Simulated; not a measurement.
## Knight shifts in VPt2

Aim: the contact shift that conduction electrons give to the nuclei of VPt2, and how far it is converged.

Calculated with an electronic-structure code; DFT, PBE, plane-wave PAW, default files (PAW set soft_2), collinear spin, scalar-relativistic.

## 1. The structure

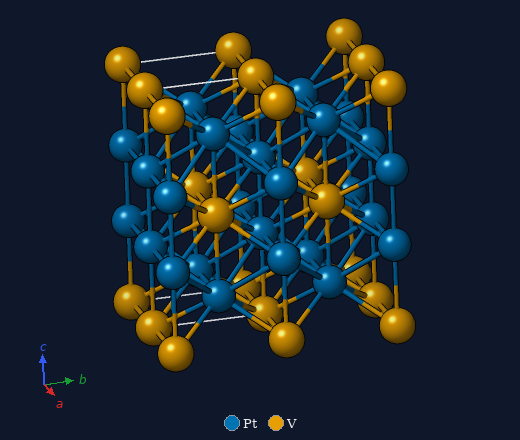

The cell as given, slightly off an axis (platinum blue, vanadium orange). 2×2×1 cells are drawn. This picture shows the conventional cell, with its axes. Some periodic images of atoms are drawn too.

The cell is an entry of the Crystallography Open Database; it need not be the form that is stable at ambient conditions.

## 2. Applying a field to the spins

A field acting on the spins alone polarises the electrons at the Fermi level, and through exchange the cores. The spin density that this leaves at a nucleus gives the contact field (2μ₀/3) μB ρ_s, and its ratio to B is the isotropic contact shift K; the spin-dipolar anisotropy is not included. The field, 400 T, is far above laboratory fields so that the moment stands clear of numerical noise; it splits the spins by 46 meV, against a smearing of 100 meV. The net moment comes from states near the Fermi level, so the mesh must be dense.

input.yaml reads:

```yaml
crystal:
  lattice:
    - [-1.365, 1.9, 4.1615]
    - [1.365, -1.9, 4.1615]
    - [1.365, 1.9, -4.1615]
  atoms:
    - { symbol: Pt, position: [0.341, 0.341, 0.0] }
    - { symbol: Pt, position: [0.659, 0.659, 0.0] }
    - { symbol: V, position: [0.0, 0.0, 0.0] }
kpoints:
  mp_grid: { grid: [19, 19, 19] }
scf:
  lower_state_search: "off"
  occupations: { method: fermi_dirac, width: 0.1 }
  convergence: { dr2_threshold: 1.0e-10 }
hamiltonian:
  xc: pbe
output:
  efg: { contact_densities: true, quadrupole_moments_barn: { V: -0.052 } }
  forces: false
  dos: { de: 0.02 }
  write_density: true
  write_potential: true
  elf: true
  volumetric_format: npy
magnetization:
  spin_polarized: true
  magnetic_field: 400
```

Run with:

```
dft run input.yaml --threads 4 --pin off --max-ram 8192MiB --backend cpu --events-out ev --progress --plain --runs-dir out
```

Numbers of over 12 decimals in the logs are rounded to 6 here.

What it wrote:

```text
[a pick of lines, long numbers rounded; other set-up, energy and force rows are left out]
Functional definition: PBE
Basis set: ecut = 420 eV, 851 PW (Γ)
Symmetry: 8 space group operations
k-points: 1000 of 6859
SCF iter   1: F=—  HF=-27974.574019 eV  |F-HF|=—  |Δ(HF+E_count)|=         —  Δρ=2.75e-1 (↑2.75e-1 ↓2.74e-1)  dr2=2.32e2  dr2_m=1.04e-3  M=0.074 μB ∫|m|=0.074 μB  β_m=1.00  ethr=3.10e-3  ⟨swp⟩=4.9  Hψ=212969  notcnv=0
preconditioner: auto → Kerker (q_TF=auto, 2.786 Å⁻¹)  [metal: Δε(μ)=0.000 eV  Ē_g=7.282 eV  σ=0.100 eV  W_gap=0.00  n_scr=10 (ndim 8)  ℏωp=28.3 eV  f_vac=0.000  D(μ)=3.21/eV (n_scr^D=38)]
SCF iter   2: F=—  HF=-27964.737621 eV  |F-HF|=—  |Δ(HF+E_count)|=    9.84e0  Δρ=1.19e-1 (↑1.19e-1 ↓1.19e-1)  dr2=2.60e1  dr2_m=2.40e-4  M=0.047 μB ∫|m|=0.047 μB  β_m=0.30  ethr=3.10e-3  ⟨swp⟩=4.0  Hψ=162601  notcnv=0  defer=144
SCF iter   3: F=—  HF=-27961.264349 eV  |F-HF|=—  |Δ(HF+E_count)|=    3.47e0  Δρ=6.21e-2 (↑6.18e-2 ↓6.21e-2)  dr2=5.92e0  dr2_m=1.02e-4  M=0.052 μB ∫|m|=0.052 μB  β_m=0.30  ethr=3.10e-3  ⟨swp⟩=2.7  Hψ=127971  notcnv=0  defer=818
SCF iter   4: F=—  HF=-27968.767734 eV  |F-HF|=—  |Δ(HF+E_count)|=    7.50e0  Δρ=2.71e-1 (↑2.71e-1 ↓2.69e-1)  dr2=1.80e2  dr2_m=1.40e-3  M=0.118 μB ∫|m|=0.118 μB  β_m=1.00  ethr=3.10e-3  ⟨swp⟩=3.9  Hψ=180503  notcnv=0  defer=228
SCF iter   5: F=—  HF=-27960.716217 eV  |F-HF|=—  |Δ(HF+E_count)|=    8.05e0  Δρ=4.92e-2 (↑4.89e-2 ↓4.92e-2)  dr2=5.62e0  dr2_m=5.29e-4  M=0.065 μB ∫|m|=0.065 μB  β_m=0.30  ethr=3.10e-3  ⟨swp⟩=3.2  Hψ=155072  notcnv=0  defer=167
SCF iter   6: F=—  HF=-27960.308780 eV  |F-HF|=—  |Δ(HF+E_count)|=   4.07e-1  Δρ=3.40e-2 (↑3.40e-2 ↓3.26e-2)  dr2=2.84e0  dr2_m=2.83e-4  M=0.088 μB ∫|m|=0.088 μB  β_m=0.30  ethr=3.10e-3  ⟨swp⟩=2.2  Hψ=126160  notcnv=0  defer=87
SCF iter   7: F=—  HF=-27955.497102 eV  |F-HF|=—  |Δ(HF+E_count)|=    4.81e0  Δρ=1.81e-1 (↑1.81e-1 ↓9.84e-2)  dr2=9.26e0  dr2_m=6.90e0  M=5.380 μB ∫|m|=5.380 μB  ethr=3.10e-3  ⟨swp⟩=2.0  Hψ=87170  notcnv=0  defer=77
SCF iter   8: F=—  HF=-27959.120008 eV  |F-HF|=—  |Δ(HF+E_count)|=         —  Δρ=7.67e-2 (↑5.77e-2 ↓7.67e-2)  dr2=1.18e0  dr2_m=1.59e0  M=2.125 μB ∫|m|=2.156 μB  β_m=0.30  ethr=3.10e-3  ⟨swp⟩=2.1  Hψ=81886  notcnv=0  defer=233
SCF iter   9: F=—  HF=-27959.405258 eV  |F-HF|=—  |Δ(HF+E_count)|=   2.85e-1  Δρ=6.39e-2 (↑6.39e-2 ↓6.00e-2)  dr2=3.21e-1  dr2_m=1.48e0  M=1.558 μB ∫|m|=1.636 μB  β_m=0.30  ethr=2.40e-3  ⟨swp⟩=2.1  Hψ=85633  notcnv=0  defer=443
SCF iter  10: F=—  HF=-27959.630147 eV  |F-HF|=—  |Δ(HF+E_count)|=   2.25e-1  Δρ=4.67e-2 (↑4.67e-2 ↓4.67e-2)  dr2=3.06e-2  dr2_m=8.58e-1  M=1.395 μB ∫|m|=1.525 μB  β_m=0.30  ethr=6.55e-4  ⟨swp⟩=2.0  Hψ=78522  notcnv=0  defer=657
[...]
SCF iter  15: F=—  HF=-27960.082497 eV  |F-HF|=—  |Δ(HF+E_count)|=   1.03e-1  Δρ=1.72e-2 (↑1.72e-2 ↓6.33e-3)  dr2=1.05e-1  dr2_m=4.95e-2  M=0.539 μB ∫|m|=0.709 μB  β_m=0.57  ethr=2.25e-6  ⟨swp⟩=2.5  Hψ=126109  notcnv=0  defer=406
SCF iter  16: F=—  HF=-27960.101634 eV  |F-HF|=—  |Δ(HF+E_count)|=   1.91e-2  Δρ=7.14e-3 (↑4.37e-3 ↓7.14e-3)  dr2=8.01e-3  dr2_m=1.27e-2  M=0.316 μB ∫|m|=0.463 μB  β_m=0.78  ethr=2.25e-6  ⟨swp⟩=2.4  Hψ=133958  notcnv=0  defer=278
SCF iter  17: F=—  HF=-27960.114413 eV  |F-HF|=—  |Δ(HF+E_count)|=   1.28e-2  Δρ=2.74e-3 (↑2.74e-3 ↓1.49e-3)  dr2=1.49e-3  dr2_m=1.62e-3  M=0.195 μB ∫|m|=0.239 μB  β_m=0.89  ethr=2.25e-6  ⟨swp⟩=2.2  Hψ=122775  notcnv=0  defer=126
SCF iter  18: F=—  HF=-27960.116497 eV  |F-HF|=—  |Δ(HF+E_count)|=   2.08e-3  Δρ=7.10e-4 (↑4.23e-4 ↓7.10e-4)  dr2=8.41e-5  dr2_m=1.16e-4  M=0.137 μB ∫|m|=0.147 μB  β_m=0.94  ethr=2.25e-6  ⟨swp⟩=2.0  Hψ=112358  notcnv=0  defer=118
SCF iter  19: F=—  HF=-27960.116706 eV  |F-HF|=—  |Δ(HF+E_count)|=   2.09e-4  Δρ=2.29e-4 (↑2.29e-4 ↓1.41e-4)  dr2=2.23e-5  dr2_m=1.05e-5  M=0.116 μB ∫|m|=0.119 μB  β_m=0.97  ethr=1.72e-7  ⟨swp⟩=2.0  Hψ=111791  notcnv=0  defer=98
SCF iter  20: F=—  HF=-27960.116731 eV  |F-HF|=—  |Δ(HF+E_count)|=   2.44e-5  Δρ=3.45e-5 (↑3.10e-5 ↓3.45e-5)  dr2=1.55e-7  dr2_m=3.54e-7  M=0.109 μB ∫|m|=0.111 μB  β_m=0.98  ethr=4.55e-8  ⟨swp⟩=2.0  Hψ=109707  notcnv=0  defer=98
SCF iter  21: F=—  HF=-27960.116730 eV  |F-HF|=—  |Δ(HF+E_count)|=   4.41e-7  Δρ=9.59e-6 (↑9.59e-6 ↓6.78e-6)  dr2=2.80e-8  dr2_m=1.59e-8  M=0.108 μB ∫|m|=0.109 μB  β_m=0.94  ethr=3.16e-10  ⟨swp⟩=2.1  Hψ=111520  notcnv=0  defer=104
SCF iter  22: F=—  HF=-27960.116730 eV  |F-HF|=—  |Δ(HF+E_count)|=   2.17e-8  Δρ=2.84e-6 (↑2.84e-6 ↓2.67e-6)  dr2=1.58e-8  dr2_m=7.54e-10  M=0.107 μB ∫|m|=0.109 μB  β_m=0.97  ethr=5.72e-11  ⟨swp⟩=2.0  Hψ=109369  notcnv=0  defer=104
SCF iter  23: F=—  HF=-27960.116730 eV  |F-HF|=—  |Δ(HF+E_count)|=  7.86e-10  Δρ=6.00e-7 (↑6.00e-7 ↓3.16e-7)  dr2=1.28e-10  dr2_m=5.04e-11  M=0.107 μB ∫|m|=0.109 μB  β_m=0.96  ethr=3.23e-11  ⟨swp⟩=1.1  Hψ=64108  notcnv=0  defer=104
SCF iter  24: F=-27960.116730 eV  HF=-27960.116730 eV  |F-HF|=4.37e-11  |Δ(HF+E_count)|=  1.09e-10  Δρ=1.81e-7 (↑1.53e-7 ↓1.81e-7)  dr2=4.91e-11  dr2_m=9.58e-13  M=0.107 μB ∫|m|=0.109 μB  ethr=1.00e-12  ⟨swp⟩=2.7  Hψ=126616  notcnv=0
SCF converged after 24 iterations
Magnetization: 0.1074 μB (24.5537 up, 24.4463 down)
Absolute magnetization: 0.1090 μB (∫|ρ↑−ρ↓|, with the PAW one-centre terms)
Per-site moments (μB) at R_I (Å): [(0.00596637, 1.091770), (0.00596637, 1.091770), (0.082600, 1.108735)]
Free energy (F): -27960.116730 eV
Fermi energy:    21.872960 eV
--- PAW observables at the nuclei: V_zz in 10²¹ V/m², potentials from the cell's mean, atoms counted from 1 ---
  atom   1  Pt V_zz =    +9.545851   η = 0.7871   by run symmetry: allowed
            electrostatic potential = -16126.012517 V   contact ρ = 12084603.921851 e/Å³   contact ρ_s (e/Å³): all electrons -0.256855, valence -0.233617
  atom   2  Pt V_zz =    +9.545851   η = 0.7871   by run symmetry: allowed
            electrostatic potential = -16126.012517 V   contact ρ = 12084603.921851 e/Å³   contact ρ_s (e/Å³): all electrons -0.256855, valence -0.233617
  atom   3  V  V_zz =    +1.348456   η = 0.7309   by run symmetry: allowed   C_q = -1.6955 MHz
            electrostatic potential = -2705.514990 V   contact ρ = 66006.295031 e/Å³   contact ρ_s (e/Å³): all electrons -0.045599, valence +0.090786
--- Band table (eV; the first three rows and the last of 2000) ---
  k-point 0 ↑: bands = ["-76.8917", "-76.8603", "-42.8048", "-31.2365", "-31.1985", "-31.0266", "-31.0003", "-30.9387", "-30.9244", "-16.6654", "-16.6551", "-16.3615", "12.1603", "15.6739", "16.7170", "16.7172", "17.5674", "17.8418", "18.1540", "18.6371", "19.7846", "20.0207", "20.2515", "20.9268", "20.9418", "21.8340", "22.8233", "23.4587", "26.7225", "26.8147", "30.6132", "31.1677"]
  k-point 1 ↑: bands = ["-76.8911", "-76.8602", "-42.8036", "-31.2360", "-31.1961", "-31.0272", "-31.0087", "-30.9474", "-30.9227", "-16.6641", "-16.6545", "-16.3721", "12.2743", "15.7586", "16.7416", "16.7617", "17.5105", "17.8400", "18.0416", "18.6562", "19.6978", "19.9378", "20.3637", "20.3925", "21.4940", "21.8560", "22.8108", "23.4894", "26.8688", "26.9028", "30.1160", "30.7946"]
  k-point 2 ↑: bands = ["-76.8891", "-76.8599", "-42.8000", "-31.2343", "-31.1895", "-31.0314", "-31.0298", "-30.9722", "-30.9194", "-16.6603", "-16.6527", "-16.4026", "12.6069", "16.0032", "16.8117", "16.8693", "17.3159", "17.8108", "17.8701", "18.6319", "19.5645", "19.5716", "20.1896", "20.5894", "21.8926", "21.9052", "22.7973", "23.5324", "27.1739", "27.2837", "29.2407", "30.1369"]
  k-point 999 ↓: bands = ["-76.8306", "-76.8212", "-42.6739", "-31.1672", "-31.0829", "-30.9838", "-30.9725", "-30.9528", "-30.8757", "-16.5553", "-16.5133", "-16.2373", "14.1880", "14.9433", "15.4117", "16.0319", "16.7829", "18.0096", "18.7023", "19.0405", "19.6294", "20.1038", "20.7220", "21.2383", "21.5392", "23.3172", "23.3270", "23.4192", "23.4803", "25.0457", "32.3277", "33.6600"]
```

Wall time 2.9 min (4 threads of Arm Neoverse N1, shared host); peak memory 1.9 GiB; 11 min of CPU time.

The moment is 0.107 μB a cell, a spin susceptibility of 50.0 × 10⁻⁶ emu per mole of atoms. With 7.769 T for 1 e/Å³:

| site | nucleus | contact shift (ppm) | from valence states | rest (mostly cores) |
| --- | --- | --- | --- | --- |
| Pt | 195Pt | -4990 | -4540 | -451 |
| V | 51V | -886 | 1760 | -2650 |

The split depends on the files: semicore shells that they treat as valence count in the first part.

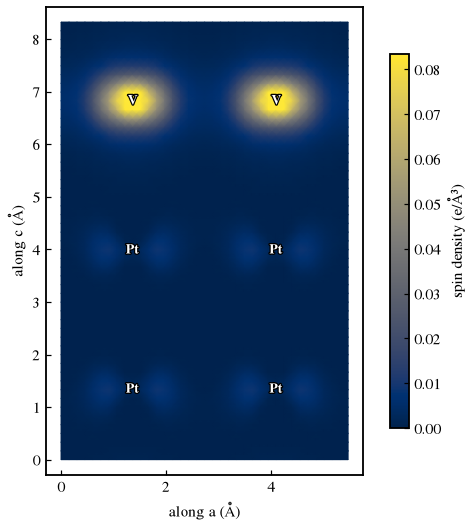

Spin density in the ac plane of the conventional cell at fractional y = 0.000, with atoms of Pt and V within 0.2 Å of it. The map starts off the cell's origin, so that atoms lie inside it.

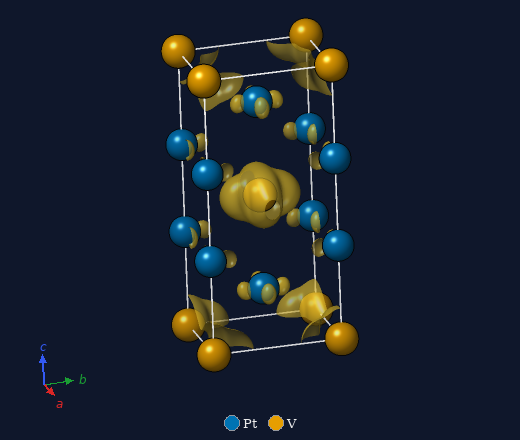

Surface of spin density = 0.0046 e/Å³, which holds about 70 % of the integral of its size.

## 3. Is the response linear?

The shift is a ratio that holds only while the moment grows in step with the field, so the field is doubled.

input.yaml, as its differences from that of step 2:

```diff
@@ -20,9 +20,4 @@
   forces: false
-  dos: { de: 0.02 }
-  write_density: true
-  write_potential: true
-  elf: true
-  volumetric_format: npy
 magnetization:
   spin_polarized: true
-  magnetic_field: 400
+  magnetic_field: 800
```

What it wrote:

```text
[a pick of lines, long numbers rounded; other set-up, energy and force rows are left out]
[...]
Basis set: ecut = 420 eV, 851 PW (Γ), FFT grids on a1+a3, a2+a3, a3
Symmetry: 8 space group operations
k-points: 1000 of 6859
[...]
SCF converged after 25 iterations
Magnetization: 0.2147 μB (24.6073 up, 24.3927 down)
Absolute magnetization: 0.2177 μB (∫|ρ↑−ρ↓|, with the PAW one-centre terms)
Per-site moments (μB) at R_I (Å): [(0.011880, 1.091770), (0.011880, 1.091770), (0.165083, 1.108735)]
Free energy (F): -27960.120465 eV
Fermi energy:    21.874256 eV
[...]
atom   1  Pt V_zz =    +9.533320   η = 0.7780   by run symmetry: allowed
[...]
atom   2  Pt V_zz =    +9.533320   η = 0.7780   by run symmetry: allowed
[...]
atom   3  V  V_zz =    +1.340261   η = 0.7590   by run symmetry: allowed   C_q = -1.6852 MHz
[...]
```

Elapsed: 2.3 min, on 4 threads; peak memory 1.8 GiB.

The moment goes from 0.107 to 0.215 μB, a factor of 2.00, and the shift of Pt from -4990 to -4970 ppm. The response is linear on all sites, to 3 % of the larger of shift and valence part or 3 ppm; the largest move is +21 ppm, on Pt.

## 4. How settled the numbers are

Each row names what differs in the settings from the first run, the PAW files staying the same unless named (PBE, default files (PAW set soft_2), mesh 19×19×19, fermi dirac smearing of 0.1 eV, cutoff 420 eV, 400 T). Shifts in ppm; times on 4 threads of Arm Neoverse N1, shared host.

```
                run     time  χ_s (10⁻⁶ emu/mol)     Pt     V
          first run  2.9 min                50.0  -4990  -886
fermi dirac 0.15 eV  2.3 min                51.2  -4880  -880
             PBEsol  2.5 min                46.0  -4190  -845
fermi dirac 0.05 eV  2.4 min                49.0  -4870  -900
```

## 5. Outcome

```yaml
195pt_contact_shift: -4990 ppm
51v_contact_shift: -886 ppm
spin_susceptibility: 50.0 × 10⁻⁶ emu per mole of atoms
```

The spin part of the Knight shift is -4990 ppm on Pt and -886 ppm on V in the first run. For its size, with shifts under 60 ppm counted as 60, Pt moves most with the settings. Widening the smearing to 0.15 eV changes the shift of Pt by +104 ppm. No row of the table has a finer mesh on this cell, so the value may still hold a sampling error. Narrowing the smearing to 0.05 eV on the same mesh changes the shift of Pt by +122 ppm. Another functional changes the shift of Pt by +804 ppm (PBEsol). Over the rows of this table on the first cell the shift spans -4990 to -4190 ppm on Pt and -900 to -845 ppm on V. On V the cores give a negative part that outweighs the valence part, as is usual where d states carry the induced moment. 1 further run of this session (failed, refused or on trial settings) is not shown. The orbital shift is left out; on d- and f-block metals such as Pt and V it can be large. Spin-orbit coupling is missing.

[Logs are printed without paths, hosts, clocks, repeated set-up lines and the standing remarks that a program may print on its own settings, such as how far it seeks lower states.]

[Hosts, paths, dates, database ids (printed as entryN), source tags and the programs' standing remarks are cut or masked in the printed files.]
